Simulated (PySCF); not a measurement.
# CH₃N: electronic structure in real space

Aim: take CH₃N and see where an electron leaves and enters, analyse its density (charges, bond critical points, surface potential) and compute its lowest excited states.

Method: levels as typed in each script, gas phase, geometry from GFN2-xTB; program: PySCF 2.14.0.

### Step 1. The system as given

SMILES `C=N`, 5 atoms, charge 0, spin multiplicity 1.

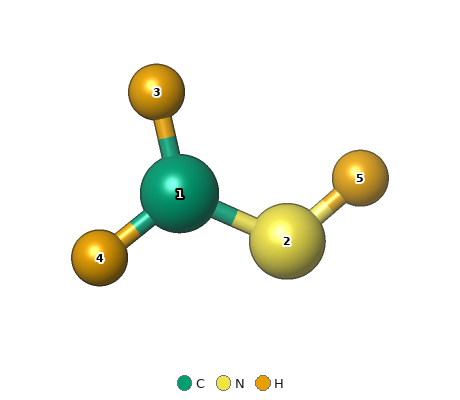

The geometry (carbon teal, nitrogen yellow, hydrogen amber); atoms are numbered from 1 in the order of the file.

As a file:

```mol
CH3N
  3D, bonds by distance, orders not assigned

  5  4  0  0  0  0  0  0  0  0999 V2000
    0.5811   -0.0314    0.0000 C   0  0
   -0.6544    0.1480    0.0000 N   0  0
    1.1009   -0.9959    0.0000 H   0  0
    1.2167    0.8461    0.0000 H   0  0
   -1.2232   -0.6985    0.0000 H   0  0
  1  2  8  0
  1  3  8  0
  1  4  8  0
  2  5  8  0
M  END
```

### Step 2. Removing and adding an electron (B3LYP/cc-pvtz)

The input, input.py:

```python
import numpy as np
from pyscf import gto, scf, dft
from pyscf.scf import atom_ks, atom_hf
from scipy.linalg import block_diag

def solve(mol, dm0=None, hcore=None):
    mf = (dft.UKS if mol.spin else dft.RKS)(mol, xc='b3lyp')
    mf.grids.level = 3
    mf = mf.density_fit(auxbasis='def2-universal-jkfit')
    mf.conv_tol, mf.max_cycle = 1e-8, 80
    if hcore is not None:
        mf.get_hcore = lambda *args: hcore
    mf.kernel(dm0)
    if not mf.converged:
        mf = mf.newton().run(mf.mo_coeff, mf.mo_occ, max_cycle=30)
    assert mf.converged, 'SCF not converged'
    return mf

mol = gto.M(atom='''
C      0.58111    -0.03135     0.00000
N     -0.65442     0.14804     0.00000
H      1.10085    -0.99585     0.00000
H      1.21665     0.84609     0.00000
H     -1.22321    -0.69845     0.00000
''', basis='cc-pvtz', charge=0, spin=0, verbose=4)
mf = solve(mol)
out = dict(e0=mf.e_tot, dm0=mf.make_rdm1(), c=mf.mo_coeff, occ=mf.mo_occ, eps=mf.mo_energy)
for name, dq, spin in [('cation', 1, 1), ('anion', -1, 1)]:
    ion = mol.copy().set(charge=mol.charge + dq, spin=spin).build()
    mi = solve(ion)
    if spin and dq > 0 and mol.nao < 130:
        c, _, stable, _ = mi.stability(return_status=True)
        if not stable:
            mi = solve(ion, mi.make_rdm1(c, mi.mo_occ))
    print(name, 'vertical energy change / eV', (mi.e_tot - mf.e_tot) * 27.211386)
    out.update({'e_' + name: mi.e_tot, 'dm_' + name: mi.make_rdm1(), 's2_' + name: mi.spin_square()[0], 'eps_' + name: mi.mo_energy, 'occ_' + name: mi.mo_occ})
# spherically averaged free atoms, for the promolecule
atm = atom_ks.get_atm_nrks(mol, xc='b3lyp')
pro = block_diag(*[(atm[a[0]][2] * atm[a[0]][3]) @ atm[a[0]][2].T for a in mol._atom])
np.savez('result.npz', pro=pro, **out)
```

Launch:

```bash
> OMP_NUM_THREADS=1 python input.py
```

What it wrote:

```text
[ENV] PYSCF_TMPDIR <dir>
[ENV] PYSCF_MAX_MEMORY 1375
[INPUT] verbose = 4
[INPUT] num. atoms = 5
[INPUT] num. electrons = 16
[INPUT] charge = 0
[INPUT] spin (= nelec alpha-beta = 2S) = 0
[INPUT] symmetry False subgroup None
[INPUT] Mole.unit = angstrom
[INPUT] Symbol           X                Y                Z      unit          X                Y                Z       unit  Magmom
[INPUT]  1 C      0.581110000000  -0.031350000000   0.000000000000 AA    1.098138748246  -0.059242914005   0.000000000000 Bohr   0.0
[INPUT]  2 N     -0.654420000000   0.148040000000   0.000000000000 AA   -1.236674570438   0.279755055481   0.000000000000 Bohr   0.0
[INPUT]  3 H      1.100850000000  -0.995850000000   0.000000000000 AA    2.080305004227  -1.881883761148   0.000000000000 Bohr   0.0
[INPUT]  4 H      1.216650000000   0.846090000000   0.000000000000 AA    2.299135289452   1.598878376733   0.000000000000 Bohr   0.0
[INPUT]  5 H     -1.223210000000  -0.698450000000   0.000000000000 AA   -2.311531892829  -1.319879211702   0.000000000000 Bohr   0.0

nuclear repulsion = 33.2318971634417
number of shells = 36
number of NR pGTOs = 132
number of NR cGTOs = 102
basis = cc-pvtz
ecp = {}

******** <class 'pyscf.df.df_jk.DFRKS'> ********
method = DFRKS
initial guess = minao
damping factor = 0
level_shift factor = 0
DIIS = <class 'pyscf.scf.diis.CDIIS'>
diis_start_cycle = 1
diis_space = 8
diis_damp = 0
SCF conv_tol = 1e-08
SCF conv_tol_grad = None
SCF max_cycles = 80
direct_scf = False
XC library pyscf.dft.libxc version 7.0.0
    S. Lehtola, C. Steigemann, M. J.T. Oliveira, and M. A.L. Marques.,  SoftwareX 7, 1–5 (2018)
XC functionals = b3lyp
    P. J. Stephens, F. J. Devlin, C. F. Chabalowski, and M. J. Frisch.,  J. Phys. Chem. 98, 11623 (1994)
radial grids:
    Treutler-Ahlrichs [JCP 102, 346 (1995); DOI:10.1063/1.469408] (M4) radial grids

becke partition: Becke, JCP 88, 2547 (1988); DOI:10.1063/1.454033
pruning grids: <function nwchem_prune at 0x7913ef19b600>
grids dens level: 3
symmetrized grids: False
atomic radii adjust function: <function treutler_atomic_radii_adjust at 0x7913ef19bba0>
small_rho_cutoff = 0
Set gradient conv threshold to 0.0001
Initial guess from minao.
tot grids = 57448
******** <class 'pyscf.df.df.DF'> ********
auxbasis = def2-universal-jkfit
init E= -94.7459001021868
[... the frontier-level lines of each cycle are left out ...]
cycle= 1 E= -94.6396269958207  delta_E= 0.106  |g|= 0.347  |ddm|=  1.4
cycle= 2 E= -94.5852597307194  delta_E= 0.0544  |g|= 0.61  |ddm|= 0.798
cycle= 3 E= -94.6671334776283  delta_E= -0.0819  |g|= 0.0771  |ddm|= 0.493
cycle= 4 E= -94.6684449077784  delta_E= -0.00131  |g|= 0.0241  |ddm|= 0.0536
cycle= 5 E= -94.6685775837324  delta_E= -0.000133  |g|= 0.00251  |ddm|= 0.0123
cycle= 6 E= -94.6685788682299  delta_E= -1.28e-06  |g|= 0.000358  |ddm|= 0.00158
cycle= 7 E= -94.6685788988218  delta_E= -3.06e-08  |g|= 9.69e-05  |ddm|= 0.000323
cycle= 8 E= -94.6685789009629  delta_E= -2.14e-09  |g|= 1.86e-05  |ddm|= 7.6e-05
Extra cycle  E= -94.6685789007652  delta_E= 1.98e-10  |g|= 3.54e-05  |ddm|= 3.08e-05
converged SCF energy = -94.6685789007652

******** <class 'pyscf.df.df_jk.DFUKS'> ********
method = DFUKS
initial guess = minao
damping factor = 0
level_shift factor = 0
DIIS = <class 'pyscf.scf.diis.CDIIS'>
diis_start_cycle = 1
diis_space = 8
diis_damp = 0
SCF conv_tol = 1e-08
SCF conv_tol_grad = None
SCF max_cycles = 80
direct_scf = False
number electrons alpha = 8  beta = 7
XC library pyscf.dft.libxc version 7.0.0
    S. Lehtola, C. Steigemann, M. J.T. Oliveira, and M. A.L. Marques.,  SoftwareX 7, 1–5 (2018)
XC functionals = b3lyp
    P. J. Stephens, F. J. Devlin, C. F. Chabalowski, and M. J. Frisch.,  J. Phys. Chem. 98, 11623 (1994)
radial grids:
    Treutler-Ahlrichs [JCP 102, 346 (1995); DOI:10.1063/1.469408] (M4) radial grids

becke partition: Becke, JCP 88, 2547 (1988); DOI:10.1063/1.454033
pruning grids: <function nwchem_prune at 0x7913ef19b600>
grids dens level: 3
symmetrized grids: False
atomic radii adjust function: <function treutler_atomic_radii_adjust at 0x7913ef19bba0>
small_rho_cutoff = 0
Set gradient conv threshold to 0.0001
tot grids = 57448
******** <class 'pyscf.df.df.DF'> ********
auxbasis = def2-universal-jkfit
init E= -94.7459001021867


cycle= 1 E= -94.2689657779228  delta_E= 0.477  |g|= 0.14  |ddm|= 0.985
cycle= 2 E= -94.2818331129371  delta_E= -0.0129  |g|= 0.0905  |ddm|= 0.222
cycle= 3 E= -94.2849554574374  delta_E= -0.00312  |g|= 0.0463  |ddm|= 0.0578
cycle= 4 E= -94.2854927180885  delta_E= -0.000537  |g|= 0.0344  |ddm|= 0.0348
cycle= 5 E= -94.2861118822202  delta_E= -0.000619  |g|= 0.00713  |ddm|= 0.0178
cycle= 6 E= -94.2861773111893  delta_E= -6.54e-05  |g|= 0.00275  |ddm|= 0.00811
cycle= 7 E= -94.2861931353816  delta_E= -1.58e-05  |g|= 0.00106  |ddm|= 0.00453
cycle= 8 E= -94.2861969325209  delta_E= -3.8e-06  |g|= 0.000432  |ddm|= 0.00275
cycle= 9 E= -94.2861973553446  delta_E= -4.23e-07  |g|= 0.000124  |ddm|= 0.000866
cycle= 10 E= -94.286197395477  delta_E= -4.01e-08  |g|= 3.08e-05  |ddm|= 0.000293
...


cycle= 1 E= -94.4558599928855  delta_E= 0.29  |g|= 0.486  |ddm|= 1.17
cycle= 2 E= -94.0058935655358  delta_E= 0.45  |g|= 1.01  |ddm|= 19.4
cycle= 3 E= -94.5768415103989  delta_E= -0.571  |g|= 0.127  |ddm|= 19.4
cycle= 4 E= -94.5826439535983  delta_E= -0.0058  |g|= 0.0768  |ddm|= 0.168
cycle= 5 E= -94.5854728514966  delta_E= -0.00283  |g|= 0.00836  |ddm|= 0.0845
cycle= 6 E= -94.5855265664962  delta_E= -5.37e-05  |g|= 0.00258  |ddm|= 0.0136
cycle= 7 E= -94.5855355900827  delta_E= -9.02e-06  |g|= 0.000886  |ddm|= 0.00543
cycle= 8 E= -94.5855365084077  delta_E= -9.18e-07  |g|= 0.000177  |ddm|= 0.00196
cycle= 9 E= -94.5855365452435  delta_E= -3.68e-08  |g|= 6.53e-05  |ddm|= 0.000539
cycle= 10 E= -94.5855365484799  delta_E= -3.24e-09  |g|= 1.57e-05  |ddm|= 0.000113
Extra cycle  E= -94.585536548694  delta_E= -2.14e-10  |g|= 1.15e-05  |ddm|= 4.45e-05
converged SCF energy = -94.585536548694  <S^2> = 0.75329125  2S+1 = 2.0032885
anion vertical energy change / eV 2.259697496556635
Spherically averaged atomic KS for {'C', 'N', 'H'}

******** <class 'pyscf.scf.atom_ks.AtomSphAverageRKS'> ********
method = AtomSphAverageRKS
initial guess = vsap
damping factor = 0
level_shift factor = 0
diis_start_cycle = 1
diis_space = 12
SCF conv_tol = 1e-09
SCF conv_tol_grad = None
SCF max_cycles = 50
direct_scf = True
direct_scf_tol = 1e-13
XC library pyscf.dft.libxc version 7.0.0
    S. Lehtola, C. Steigemann, M. J.T. Oliveira, and M. A.L. Marques.,  SoftwareX 7, 1–5 (2018)
XC functionals = b3lyp
    P. J. Stephens, F. J. Devlin, C. F. Chabalowski, and M. J. Frisch.,  J. Phys. Chem. 98, 11623 (1994)
radial grids:
    Treutler-Ahlrichs [JCP 102, 346 (1995); DOI:10.1063/1.469408] (M4) radial grids

becke partition: Becke, JCP 88, 2547 (1988); DOI:10.1063/1.454033
pruning grids: <function nwchem_prune at 0x7913ef19b600>
grids dens level: 3
symmetrized grids: False
atomic radii adjust function: <function treutler_atomic_radii_adjust at 0x7913ef19bba0>
User specified grid scheme (100, 434)
small_rho_cutoff = 0
Set gradient conv threshold to 3.16228e-05
tot grids = 24752
init E= -4.48440157983458
cycle= 1 E= -4.50451371628028  delta_E= -0.0201  |g|=    0  |ddm|= 0.514
cycle= 2 E= -4.51118974529304  delta_E= -0.00668  |g|=    0  |ddm|= 0.271
cycle= 3 E= -4.51776581935221  delta_E= -0.00658  |g|=    0  |ddm|= 0.14
cycle= 4 E= -4.51791655392378  delta_E= -0.000151  |g|=    0  |ddm|= 0.0409
cycle= 5 E= -4.51805787463709  delta_E= -0.000141  |g|=    0  |ddm|= 0.0204
cycle= 6 E= -4.51806122501642  delta_E= -3.35e-06  |g|=    0  |ddm|= 0.00606
cycle= 7 E= -4.51806433920708  delta_E= -3.11e-06  |g|=    0  |ddm|= 0.00303
cycle= 8 E= -4.51806441357947  delta_E= -7.44e-08  |g|=    0  |ddm|= 0.000902
cycle= 9 E= -4.51806448261539  delta_E= -6.9e-08  |g|=    0  |ddm|= 0.000451
cycle= 10 E= -4.51806448426619  delta_E= -1.65e-09  |g|=    0  |ddm|= 0.000134
cycle= 11 E= -4.51806448584119  delta_E= -1.58e-09  |g|=    0  |ddm|= 4.79e-05
cycle= 12 E= -4.51806448586664  delta_E= -2.54e-11  |g|=    0  |ddm|= 4.78e-06
Extra cycle  E= -4.51806448586862  delta_E= -1.98e-12  |g|=    0  |ddm|= 4.63e-06
Atomic HF for atom  C  converged. SCF energy = -4.51806448586862

******** <class 'pyscf.scf.atom_ks.AtomSphAverageRKS'> ********
method = AtomSphAverageRKS
initial guess = vsap
damping factor = 0
level_shift factor = 0
diis_start_cycle = 1
diis_space = 12
SCF conv_tol = 1e-09
SCF conv_tol_grad = None
SCF max_cycles = 50
direct_scf = True
direct_scf_tol = 1e-13
XC library pyscf.dft.libxc version 7.0.0
    S. Lehtola, C. Steigemann, M. J.T. Oliveira, and M. A.L. Marques.,  SoftwareX 7, 1–5 (2018)
XC functionals = b3lyp
    P. J. Stephens, F. J. Devlin, C. F. Chabalowski, and M. J. Frisch.,  J. Phys. Chem. 98, 11623 (1994)
radial grids:
    Treutler-Ahlrichs [JCP 102, 346 (1995); DOI:10.1063/1.469408] (M4) radial grids

becke partition: Becke, JCP 88, 2547 (1988); DOI:10.1063/1.454033
pruning grids: <function nwchem_prune at 0x7913ef19b600>
grids dens level: 3
symmetrized grids: False
atomic radii adjust function: <function treutler_atomic_radii_adjust at 0x7913ef19bba0>
User specified grid scheme (100, 434)
small_rho_cutoff = 0
Set gradient conv threshold to 3.16228e-05
tot grids = 24536
init E= -21.1634464327495
cycle= 1 E= -21.1692507355454  delta_E= -0.0058  |g|=    0  |ddm|= 0.272
cycle= 2 E= -21.1713802497946  delta_E= -0.00213  |g|=    0  |ddm|= 0.186
cycle= 3 E= -21.1764628541258  delta_E= -0.00508  |g|=    0  |ddm|= 0.0952
cycle= 4 E= -21.1764782952243  delta_E= -1.54e-05  |g|=    0  |ddm|= 0.0156
cycle= 5 E= -21.1765124726518  delta_E= -3.42e-05  |g|=    0  |ddm|= 0.00778
cycle= 6 E= -21.1765125838877  delta_E= -1.11e-07  |g|=    0  |ddm|= 0.00131
cycle= 7 E= -21.1765128288187  delta_E= -2.45e-07  |g|=    0  |ddm|= 0.000658
cycle= 8 E= -21.1765128296174  delta_E= -7.99e-10  |g|=    0  |ddm|= 0.000112
Extra cycle  E= -21.1765128301683  delta_E= -5.51e-10  |g|=    0  |ddm|= 9.26e-05
Atomic HF for atom  N  converged. SCF energy = -21.1765128301683

******** <class 'pyscf.scf.atom_ks.AtomSphAverageRKS'> ********
method = AtomSphAverageRKS
initial guess = vsap
damping factor = 0
level_shift factor = 0
diis_start_cycle = 1
diis_space = 12
SCF conv_tol = 1e-09
SCF conv_tol_grad = None
SCF max_cycles = 50
direct_scf = True
direct_scf_tol = 1e-13
XC library pyscf.dft.libxc version 7.0.0
    S. Lehtola, C. Steigemann, M. J.T. Oliveira, and M. A.L. Marques.,  SoftwareX 7, 1–5 (2018)
XC functionals = b3lyp
    P. J. Stephens, F. J. Devlin, C. F. Chabalowski, and M. J. Frisch.,  J. Phys. Chem. 98, 11623 (1994)
radial grids:
    Treutler-Ahlrichs [JCP 102, 346 (1995); DOI:10.1063/1.469408] (M4) radial grids

becke partition: Becke, JCP 88, 2547 (1988); DOI:10.1063/1.454033
pruning grids: <function nwchem_prune at 0x7913ef19b600>
grids dens level: 3
symmetrized grids: False
atomic radii adjust function: <function treutler_atomic_radii_adjust at 0x7913ef19bba0>
User specified grid scheme (100, 434)
small_rho_cutoff = 0
Set gradient conv threshold to 3.16228e-05
tot grids = 26240
init E= 32.7963688589023
cycle= 1 E= 32.784636975173  delta_E= -0.0117  |g|=    0  |ddm|= 0.296
cycle= 2 E= 32.7844330397388  delta_E= -0.000204  |g|=    0  |ddm|= 0.0349
cycle= 3 E= 32.7844289706026  delta_E= -4.07e-06  |g|=    0  |ddm|= 0.00502
cycle= 4 E= 32.7844288905471  delta_E= -8.01e-08  |g|=    0  |ddm|= 0.000701
cycle= 5 E= 32.7844288889689  delta_E= -1.58e-09  |g|=    0  |ddm|= 9.86e-05
cycle= 6 E= 32.7844288889429  delta_E= -2.6e-11  |g|=    0  |ddm|= 6.97e-06
Extra cycle  E= 32.7844288889373  delta_E= -5.63e-12  |g|=    0  |ddm|= 5.89e-06
Atomic HF for atom  H  converged. SCF energy = 32.7844288889373
```

Wall time 22 s (1 thread of AMD EPYC 9R45 (Zen 5), shared host); peak memory 0.43 GiB.

The free atoms at the end serve only for the promolecule density; their printed energies are not used.

### Step 3. What the saved matrices give

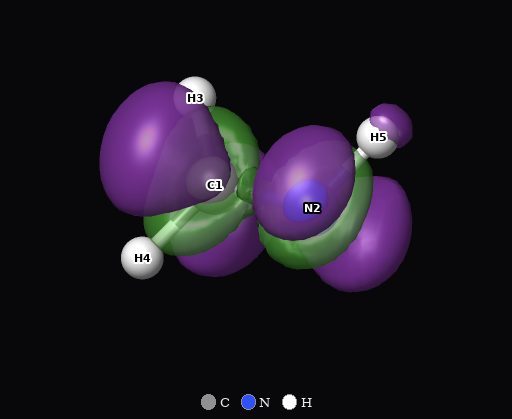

Fukui function f⁺ = ρ(N+1) − ρ(N) at fixed geometry, surfaces at ±0.05 e/Å³ (purple positive, green negative).

> Which sites does the map favour for nucleophilic attack?

f⁺ (Hirshfeld-condensed), largest first: C1 (0.33), N2 (0.28) and H3 (0.14); the vertical electron affinity is −2.26 eV (negative: the extra electron isn't bound in the gas phase and is held by the finite basis). Orbital relaxation makes it negative in places (0.17 e in all).

```csv
atom,f⁺,charge
C1,+0.33,+0.02
N2,+0.28,−0.22
H3,+0.14,+0.04
H4,+0.13,+0.05
H5,+0.11,+0.11
```

| atom | f⁻ | f⁺ | charge |
| --- | --- | --- | --- |
| C1 | +0.21 | +0.33 | +0.02 |
| N2 | +0.39 | +0.28 | −0.22 |
| H3 | +0.14 | +0.14 | +0.04 |
| H4 | +0.12 | +0.13 | +0.05 |
| H5 | +0.14 | +0.11 | +0.11 |

(Continued in part 2 of 3.)
